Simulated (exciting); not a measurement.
# Core excitons at the S K edge of RbScS2, part 2 of 3

Wanted: the near-edge spectrum and the bound core excitons at the S K edge of RbScS2.

exciting sodium; X-ray absorption, core-level Bethe-Salpeter equation, exchange and statically screened direct term, Tamm-Dancoff, all-electron LAPW+lo PBEsol.

So far. Step 3 (A richer basis for the empty states): Against the first ground state the total energy moves by -5 meV an atom and the gap by 0.00 eV.

**4. Screening, kernels and BSE for S atom 3**

The absorber has 3 Sc at 2.61 Å and 3 Rb at 3.25 Å (distorted octahedral, site symmetry 3m).

input.xml reads:

```
<input>
  <title>RbScS2</title>
  <structure speciespath="." autormt="false" epslat="1.0e-5">
    <crystal>
      <basevect>3.6187310417 2.0892753411 14.2712116906</basevect>
      <basevect>-3.6187310417 2.0892753411 14.2712116906</basevect>
      <basevect>0.0000000000 -4.1785506821 14.2712116906</basevect>
    </crystal>
    <species speciesfile="Rb.xml" rmt="2.464">
      <atom coord="0.0000000000 0.0000000000 0.0000000000"/>
    </species>
    <species speciesfile="Sc.xml" rmt="2.300">
      <atom coord="0.5000000000 0.5000000000 0.5000000000"/>
    </species>
    <species speciesfile="S.xml" rmt="2.300">
      <atom coord="0.7718900000 0.7718900000 0.7718900000"/>
      <atom coord="0.2281100000 0.2281100000 0.2281100000"/>
    </species>
  </structure>
  <groundstate do="skip" xctype="GGA_PBE_SOL" ngridk="3 3 3" rgkmax="7" gmaxvr="14" nempty="8" swidth="0.001" maxscl="100" epsengy="1e-5"/>
  <xs xstype="BSE" ngridk="3 3 3" ngridq="3 3 3" vkloff="0.097 0.273 0.493" rgkmax="7" nempty="47" gqmax="3" lmaxapwwf="5" lmaxemat="2" broad="0.01654" tevout="true">
    <energywindow intv="87.588 89.205" points="439"/>
    <screening screentype="full" nempty="73"/>
    <BSE xas="true" xasspecies="3" xasatom="1" xasedge="K" bsetype="singlet" nstlxas="1 43"/>
    <qpointset>
      <qpoint>0 0 0</qpoint>
    </qpointset>
    <plan>
      <doonly task="xsgeneigvec"/>
      <doonly task="writepmatxs"/>
      <doonly task="scrgeneigvec"/>
      <doonly task="scrwritepmat"/>
      <doonly task="screen"/>
      <doonly task="scrcoulint"/>
      <doonly task="exccoulint"/>
    </plan>
  </xs>
</input>
```

input.xml for the last start (plan only) reads:

```
  <plan>
    <doonly task="bse"/>
  </plan>
```

The run is started by

```
$ OMP_NUM_THREADS=1 mpirun -n 2 exciting
$ OMP_NUM_THREADS=2 exciting
```

Numbers of over 12 decimals in the logs are rounded to 6 here.

Output:

```text
| EXCITING SODIUM started for task xsgeneigvec ( 301)                          =
One-shot GS runs for BSE calculations
One-shot GS runs for k+qmt/2 grids
Info(xsgeneigvec): Generating eigenvectors for Q-point      1
Info(xsgeneigvec): Generation of eigenvectors finished
| EXCITING SODIUM started for task writepmatxs ( 320)                          =
Info(writepmatxs): Momentum matrix elements finished
| EXCITING SODIUM started for task scrgeneigvec ( 401)                         =
One-shot GS runs for BSE calculations
One-shot GS runs for k+qmt/2 grids
Info(xsgeneigvec): Generating eigenvectors for Q-point      1
Using screening GS parameters.
Info(xsgeneigvec): Generation of eigenvectors finished
| EXCITING SODIUM started for task scrwritepmat ( 420)                         =
Info(writepmatxs): Momentum matrix elements finished
Info(scrwritepmat): Momentum matrix elements for screening finished
| EXCITING SODIUM started for task screen ( 430)                               =
Info(screenlauncher): Calculating screening for unshifted q-grid.
Info(screenlauncher): Number of q points:       6
Info(screenlauncher): lowest (partially)  unoccupied state:     17
Info(screenlauncher): highest (partially) occupied state  :     16
Info(screenlauncher): number of occupied states considered:   16
Info(screenlauncher): number of unoccupied states considered:   74
Info(screenlauncher): Starting loop over q-points
Info(screenlauncher): Screening for unshifted q-grid finished
Info(screenlauncher): Screening finished
| EXCITING SODIUM started for task scrcoulint ( 440)                           =
Info(scrcoulintlauncher): Setting up screened Coulomb interaction matrix W.
Info(scrcoulintlauncher): Using momentum transfer vectors from list :   1 to  1
Info(scrcoulintlauncher): Calculating screened Coulomb interaction matrix W
Info(scrcoulintlauncher): Momentum transfer list index: iqmt=  1
Info(scrcoulintlauncher): Momentum transfer: vqmtl=   0.000   0.000   0.000
Info(scrcoulintlauncher): Calculating RR block of W
Info(scrcoulint): Inspecting occupations...
Info(setranges_modxs): Number of non-reduced k-points:       27
Info(setranges_modxs): Number of states considered:       64
Info(setranges_modxs): Number of (partially) occupied states:       10
Info(setranges_modxs): Highest (partially) occupied states:       16
Info(setranges_modxs): Number of (partially) unoccupied states:       48
Info(setranges_modxs): Lowest (partially) unoccupied states:       17
Info(scrcoulint): Selecting transitions...
Info(select_transitions): Inspecting transitions in the  band interval:
  lowest occupied state:   1
  highest occupied state:   2
  lowest unoccupied state:  17
  highest unoccupied state:  59
  Opening gap with a scissor of:      0.000/H      0.000/eV
Info(select_transitions): Number of participating transitions:    2322
Info(scrcoulint): Size of file SCCLI will be about     0.041659 GB
Info(scrcoulint): Using q-grid
Info(scrcoulint): Number of reduced q-points:      6
Info(scrcoulint): Number of non-reduced q-points:     27
Info(scrcoulint): Calculating W(G1,G2,qr) fourier coefficients
Info(scrcoulint): Calculating W matrix elements
Info(scrcoulintlauncher): Screened coulomb interaction finished for iqmt=   1
| EXCITING SODIUM started for task exccoulint ( 441)                           =
Info(exccoulintlauncher): Setting up exchange interaction matrix V.
Info(exccoulintlauncher): Using momentum transfer vectors from list :   1 to  1
Info(exccoulintlauncher):Calculating exchange interaction matrix V
Info(exccoulintlauncher): Momentum transfer list index: iqmt=  1
Info(exccoulintlauncher): Momentum transfer: vqmtl=   0.000   0.000   0.000
Info(exccoulintlauncher): Calculating RR block of V
Info(exccoulint): Inspecting occupations...
Info(setranges_modxs): Number of non-reduced k-points:       27
Info(setranges_modxs): Number of states considered:       64
Info(setranges_modxs): Number of (partially) occupied states:       10
Info(setranges_modxs): Highest (partially) occupied states:       16
Info(setranges_modxs): Number of (partially) unoccupied states:       48
Info(setranges_modxs): Lowest (partially) unoccupied states:       17
Info(exccoulint): Selecting transitions...
Info(select_transitions): Inspecting transitions in the  band interval:
  lowest occupied state:   1
  highest occupied state:   2
  lowest unoccupied state:  17
  highest unoccupied state:  59
  Opening gap with a scissor of:      0.000/H      0.000/eV
Info(select_transitions): Number of participating transitions:    2322
Info(exccoulint): Size of file EXCLI will be about     0.041659 GB
Info(exccoulint): Generating plane wave matrix elements for momentum transfer iqmt=   1
  Timing (in seconds)	   :     671.933
Info(exccoulint): Generating V matrix elements
Info(exccoulint): Zeroing Coulomb potential at G+qmt index:  1
Info(exccoulintlauncher): Exchange interaction finished for iqmt=   1
| EXCITING SODIUM started for task bse ( 445)                                  =
Info(bselauncher): Init time:    1.142015
Info(bselauncher): Setting up and diagonalizing BSE Hamiltonian.
Info(bselauncher): Using momentum transfer vectors from list :   1 to  1
Info(bselauncher): Distributing qmt-points over   1 processes.
Info(bselauncher): BSE type: singlet
Info(bselauncher): Momentum transfer list index: iqmt=  1
Info(bselauncher): Momentum transfer: vqmtl=   0.000   0.000   0.000
Info(bse): Inspecting occupations...
Info(setranges_modxs): Number of non-reduced k-points:       27
Info(setranges_modxs): Number of states considered:       64
Info(setranges_modxs): Number of (partially) occupied states:       10
Info(setranges_modxs): Highest (partially) occupied states:       16
Info(setranges_modxs): Number of (partially) unoccupied states:       48
Info(setranges_modxs): Lowest (partially) unoccupied states:       17
Info(select_transitions): Inspecting transitions in the  band interval:
  lowest occupied state:   1
  highest occupied state:   2
  lowest unoccupied state:  17
  highest unoccupied state:  59
  Opening gap with a scissor of:      0.000/H      0.000/eV
Info(select_transitions): Number of participating transitions:    2322
Info(bse): Selecting transitions...
Info(bse):bsegap (eV):  2395.332052
Info(bse): Assembling BSE matrix
  RR/RA blocks of global BSE-Hamiltonian:
  Size of the Hamiltonian:    2322
  Number of k-points:      27
  Distributing matrix to   1 processes
  Local matrix shape   2322 x  2322
Info(bse): max local RAM needed for BSE matrices ~     0.080342 GB
Info(setup_bse_block): Setting up RR part of hamiltonian
Info(setup_bse_block): Singlet spin state
Info(bse): Diagonalizing RR Hamiltonian (TDA)
Info(bse): Invoking Lapack routine ZHEEVR
      2322 eigen solutions found in the interval:
         i1=       1 i2=    2322
Info(bse): Writing excition energies and oscillator strengths to text file.
Info(makespectrum_dist): Making spectrum using formula for coupling with time reversed AR basis.
Info(makespectrum_dist): Using formalism for vanishing momentum transfer.
Info(writederived): Writing quantities derived from the macroscopic dielectric function.
Info(bselauncher): Spectrum finished for iqmt=  1
Info(bselauncher): All done for BSE type singlet
```

Run time: 22 min. Hardware: 2 MPI ranks of Arm Neoverse V2, shared host.

Wall time by task: xsgeneigvec 7.3 s, writepmatxs 6.2 s, scrgeneigvec 5.7 s, scrwritepmat 3.3 s, screen 2.5 min, scrcoulint 7.9 min, exccoulint 11 min, bse 12 s.

The S K spectrum of S atom 3 (energy from the Kohn–Sham onset, core level to the lowest empty state found on the meshes used, 2395.33 eV; the shifted mesh sets it, since it comes nearer the band minimum than the ground-state mesh; Im ε scaled to the maximum of the singlet run; cut below the end of the band set):

```csv
E (eV),isotropic,ε ⊥ c,ε ∥ c
-5.0,0.02,0.02,0.02
-4.0,0.03,0.03,0.03
-3.0,0.05,0.05,0.05
-2.0,0.10,0.10,0.11
-1.0,0.38,0.33,0.49
0.0,0.75,0.85,0.54
1.0,0.93,1.01,0.78
2.0,0.63,0.56,0.75
3.0,0.52,0.54,0.49
4.0,0.64,0.67,0.58
5.0,1.00,1.04,0.92
6.0,0.92,0.95,0.87
7.0,0.82,0.72,1.02
8.0,0.66,0.61,0.76
9.0,0.43,0.43,0.41
10.0,0.30,0.32,0.27
11.0,0.31,0.32,0.29
12.0,0.33,0.34,0.30
13.0,0.30,0.31,0.28
14.0,0.29,0.29,0.28
15.0,0.35,0.37,0.33
16.0,0.42,0.41,0.43
17.0,0.44,0.45,0.43
18.0,0.36,0.34,0.39
19.0,0.31,0.26,0.39
20.0,0.28,0.26,0.33
```

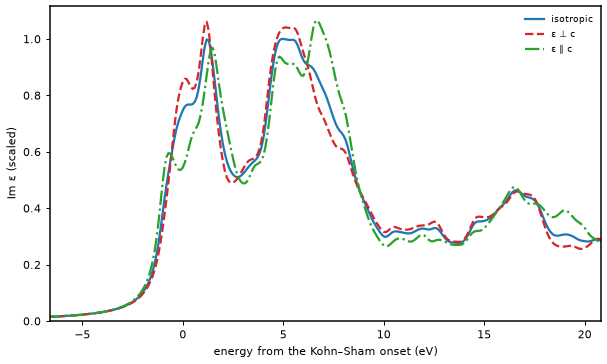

The S K edge of S atom 3.

Maxima (height): 1.2 eV (1.00), 5.0 eV (1.00), 12.5 eV (0.33) and 16.6 eV (0.46).

The Hamiltonian has 2322 rows. The lowest groups of eigenvalues and the brightest ones, on the scale above. Core spinors bring spin-forbidden partners, so dark means forbidden by spin or by symmetry, and the shifted mesh splits states that symmetry would keep together:

```
energy (eV)  states within 10 meV  relative strength
     -0.892                     2               0.63
     -0.839                     2               0.41
     -0.601                     2               0.54
     -0.493                     2               0.21
     -0.433                     2               0.11
     -0.345                     2               0.42
     -0.305                     2               0.56
      0.074                     4               0.52
      0.124                     4               0.80
      1.170                     1               0.68
      1.253                     2               1.00
```

**5. Independent particles**

input.xml, as its differences from that of step 4:

```diff
@@ -23,3 +23,3 @@
     <screening screentype="full" nempty="73"/>
-    <BSE xas="true" xasspecies="3" xasatom="1" xasedge="K" bsetype="singlet" nstlxas="1 43"/>
+    <BSE xas="true" xasspecies="3" xasatom="1" xasedge="K" bsetype="IP" nstlxas="1 43"/>
     <qpointset>
@@ -28,9 +28,3 @@
     <plan>
-      <doonly task="xsgeneigvec"/>
-      <doonly task="writepmatxs"/>
-      <doonly task="scrgeneigvec"/>
-      <doonly task="scrwritepmat"/>
-      <doonly task="screen"/>
-      <doonly task="scrcoulint"/>
-      <doonly task="exccoulint"/>
+      <doonly task="bse"/>
     </plan>
```

The run is started by

```
$ OMP_NUM_THREADS=2 exciting
```

Output:

```text
| EXCITING SODIUM started for task bse ( 445)                                  =
Info(bselauncher): Init time:    1.143803
Info(bselauncher): Setting up and diagonalizing BSE Hamiltonian.
Info(bselauncher): Using momentum transfer vectors from list :   1 to  1
Info(bselauncher): Distributing qmt-points over   1 processes.
Info(bselauncher): BSE type: IP
Info(bselauncher): Momentum transfer list index: iqmt=  1
Info(bselauncher): Momentum transfer: vqmtl=   0.000   0.000   0.000
Info(bse): Inspecting occupations...
Info(setranges_modxs): Number of non-reduced k-points:       27
[...]
highest unoccupied state:  59
  Opening gap with a scissor of:      0.000/H      0.000/eV
Info(select_transitions): Number of participating transitions:    2322
Info(bse): Selecting transitions...
Info(bse):bsegap (eV):  2395.332052
Info(bse): IP requested, nothing much to do
Info(bse): Writing excition energies and oscillator strengths to text file.
Info(makespectrum_dist): Making spectrum using formula for coupling with time reversed AR basis.
Info(makespectrum_dist): Using formalism for vanishing momentum transfer.
Info(writederived): Writing quantities derived from the macroscopic dielectric function.
Info(bselauncher): Spectrum finished for iqmt=  1
Info(bselauncher): All done for BSE type IP
```

Elapsed: 3 s, on 2 threads.

Maxima (height): 2.7 eV (0.64), 8.9 eV (0.91), 12.3 eV (0.45), 18.2 eV (0.61) and 19.8 eV (0.50); 1 lower ones aren't listed. Against the singlet run the r.m.s. difference is 53 %. Moving the earlier curve by +2.1 eV leaves 28 %. The highest maximum lies at 8.9 eV (0.91), against 5.0 eV (1.00).

**6. Exchange alone**

input.xml, as its differences from that of step 5:

```diff
@@ -23,3 +23,3 @@
     <screening screentype="full" nempty="73"/>
-    <BSE xas="true" xasspecies="3" xasatom="1" xasedge="K" bsetype="IP" nstlxas="1 43"/>
+    <BSE xas="true" xasspecies="3" xasatom="1" xasedge="K" bsetype="RPA" nstlxas="1 43"/>
     <qpointset>
```

The run is started by

```
$ OMP_NUM_THREADS=2 exciting
```

Output:

```text
| EXCITING SODIUM started for task bse ( 445)                                  =
Info(bselauncher): Init time:    1.132604
Info(bselauncher): Setting up and diagonalizing BSE Hamiltonian.
Info(bselauncher): Using momentum transfer vectors from list :   1 to  1
Info(bselauncher): Distributing qmt-points over   1 processes.
Info(bselauncher): BSE type: RPA
Info(bselauncher): Momentum transfer list index: iqmt=  1
Info(bselauncher): Momentum transfer: vqmtl=   0.000   0.000   0.000
Info(bse): Inspecting occupations...
Info(setranges_modxs): Number of non-reduced k-points:       27
[...]
Info(setup_bse_block): Setting up RR part of hamiltonian
Info(setup_bse_block): Using RPA approximation
Info(bse): Diagonalizing RR Hamiltonian (TDA)
Info(bse): Invoking Lapack routine ZHEEVR
      2322 eigen solutions found in the interval:
         i1=       1 i2=    2322
Info(bse): Writing excition energies and oscillator strengths to text file.
Info(makespectrum_dist): Making spectrum using formula for coupling with time reversed AR basis.
Info(makespectrum_dist): Using formalism for vanishing momentum transfer.
Info(writederived): Writing quantities derived from the macroscopic dielectric function.
Info(bselauncher): Spectrum finished for iqmt=  1
Info(bselauncher): All done for BSE type RPA
```

It took 14 s on 2 threads.

Maxima (height): 2.7 eV (0.64), 8.9 eV (0.91), 12.3 eV (0.45), 18.2 eV (0.61) and 19.8 eV (0.50); 1 lower ones aren't listed. The spectrum is that of the independent-particle run within 1 %.

**7. Direct term alone**

input.xml, as its differences from that of step 6:

```diff
@@ -23,3 +23,3 @@
     <screening screentype="full" nempty="73"/>
-    <BSE xas="true" xasspecies="3" xasatom="1" xasedge="K" bsetype="RPA" nstlxas="1 43"/>
+    <BSE xas="true" xasspecies="3" xasatom="1" xasedge="K" bsetype="triplet" nstlxas="1 43"/>
     <qpointset>
```

The run is started by

```
$ OMP_NUM_THREADS=2 exciting
```

Output:

```text
| EXCITING SODIUM started for task bse ( 445)                                  =
Info(bselauncher): Init time:    1.136390
Info(bselauncher): Setting up and diagonalizing BSE Hamiltonian.
Info(bselauncher): Using momentum transfer vectors from list :   1 to  1
Info(bselauncher): Distributing qmt-points over   1 processes.
Info(bselauncher): BSE type: triplet
Info(bselauncher): Momentum transfer list index: iqmt=  1
Info(bselauncher): Momentum transfer: vqmtl=   0.000   0.000   0.000
Info(bse): Inspecting occupations...
[...]
Info(setup_bse_block): Setting up RR part of hamiltonian
Info(setup_bse_block): Triplet spin state
Info(bse): Diagonalizing RR Hamiltonian (TDA)
Info(bse): Invoking Lapack routine ZHEEVR
      2322 eigen solutions found in the interval:
         i1=       1 i2=    2322
Info(bse): Writing excition energies and oscillator strengths to text file.
Info(makespectrum_dist): Making spectrum using formula for coupling with time reversed AR basis.
Info(makespectrum_dist): Using formalism for vanishing momentum transfer.
Info(writederived): Writing quantities derived from the macroscopic dielectric function.
Info(bselauncher): Spectrum finished for iqmt=  1
Info(bselauncher): All done for BSE type triplet
```

It took 14 s on 2 threads.

Maxima (height): 1.2 eV (1.00), 5.0 eV (1.00), 12.5 eV (0.33) and 16.6 eV (0.46). The spectrum is that of the singlet run within 1 %.

**8. A changed run**

In this try the input is made faulty on purpose, to show what that does.

input.xml, as its differences from that of step 7:

```diff
@@ -22,4 +22,4 @@
     <energywindow intv="87.588 89.205" points="439"/>
-    <screening screentype="full" nempty="73"/>
-    <BSE xas="true" xasspecies="3" xasatom="1" xasedge="K" bsetype="triplet" nstlxas="1 43"/>
+    <screening screentype="full" nempty="3"/>
+    <BSE xas="true" xasspecies="3" xasatom="1" xasedge="K" bsetype="singlet" nstlxas="1 43"/>
     <qpointset>
@@ -28,3 +28,6 @@
     <plan>
-      <doonly task="bse"/>
+      <doonly task="scrgeneigvec"/>
+      <doonly task="scrwritepmat"/>
+      <doonly task="screen"/>
+      <doonly task="scrcoulint"/>
     </plan>
```

input.xml for the last start (plan only) reads:

```
  <plan>
    <doonly task="bse"/>
  </plan>
```

The run is started by

```
$ OMP_NUM_THREADS=1 mpirun -n 2 exciting
$ OMP_NUM_THREADS=2 exciting
```

Output:

```text
| EXCITING SODIUM started for task scrgeneigvec ( 401)                         =
One-shot GS runs for BSE calculations
One-shot GS runs for k+qmt/2 grids
Info(xsgeneigvec): Generating eigenvectors for Q-point      1
Using screening GS parameters.
Info(xsgeneigvec): Generation of eigenvectors finished
| EXCITING SODIUM started for task scrwritepmat ( 420)                         =
Info(writepmatxs): Momentum matrix elements finished
Info(scrwritepmat): Momentum matrix elements for screening finished
| EXCITING SODIUM started for task screen ( 430)                               =
[...]
Info(setup_bse_block): Setting up RR part of hamiltonian
Info(setup_bse_block): Singlet spin state
Info(bse): Diagonalizing RR Hamiltonian (TDA)
Info(bse): Invoking Lapack routine ZHEEVR
      2322 eigen solutions found in the interval:
         i1=       1 i2=    2322
Info(bse): Writing excition energies and oscillator strengths to text file.
Info(makespectrum_dist): Making spectrum using formula for coupling with time reversed AR basis.
Info(makespectrum_dist): Using formalism for vanishing momentum transfer.
Info(writederived): Writing quantities derived from the macroscopic dielectric function.
Info(bselauncher): Spectrum finished for iqmt=  1
Info(bselauncher): All done for BSE type singlet
```

It took 8.6 min on 2 MPI ranks.

Wall time by task: scrgeneigvec 7 s, scrwritepmat 2.8 s, screen 26 s, scrcoulint 7.8 min, bse 11 s.

The input has a fault: far too few empty states in the screening. The spectrum differs from the singlet run by 67 % r.m.s. Moving the earlier curve by -1.8 eV leaves 35 %. The highest maximum lies at -1.3 eV (1.66), against 5.0 eV (1.00). The first bright state moves from -0.89 to -1.88 eV. Too few states underscreen, so the attraction is too strong.

```csv
E (eV),first run,this run
-6.0,0.02,0.03
-5.0,0.02,0.05
-4.0,0.03,0.09
-3.0,0.05,0.22
-2.0,0.10,1.05
-1.0,0.38,1.49
0.0,0.75,0.94
1.0,0.93,0.67
2.0,0.63,0.60
3.0,0.52,0.78
4.0,0.64,1.03
5.0,1.00,0.73
6.0,0.92,0.59
7.0,0.82,0.41
8.0,0.66,0.30
9.0,0.43,0.22
10.0,0.30,0.21
11.0,0.31,0.26
12.0,0.33,0.26
13.0,0.30,0.21
14.0,0.29,0.27
15.0,0.35,0.32
16.0,0.42,0.37
17.0,0.44,0.28
18.0,0.36,0.21
19.0,0.31,0.21
20.0,0.28,0.20
```

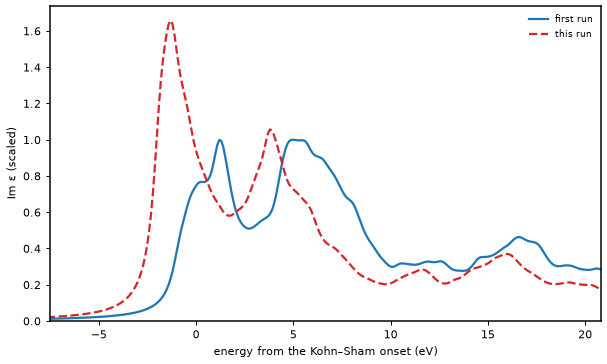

This run beside the first singlet run.

(Continued in part 3 of 3.)

[Banner, clock and machine lines of the logs are left out without a mark of their own.]

[Logs are printed without paths, hosts, clocks, repeated set-up lines and the standing remarks that a program may print on its own settings, such as how far it seeks lower states.]

[Hosts, paths, dates, database ids (printed as entryN), source tags and the programs' standing remarks are cut or masked in the printed files.]
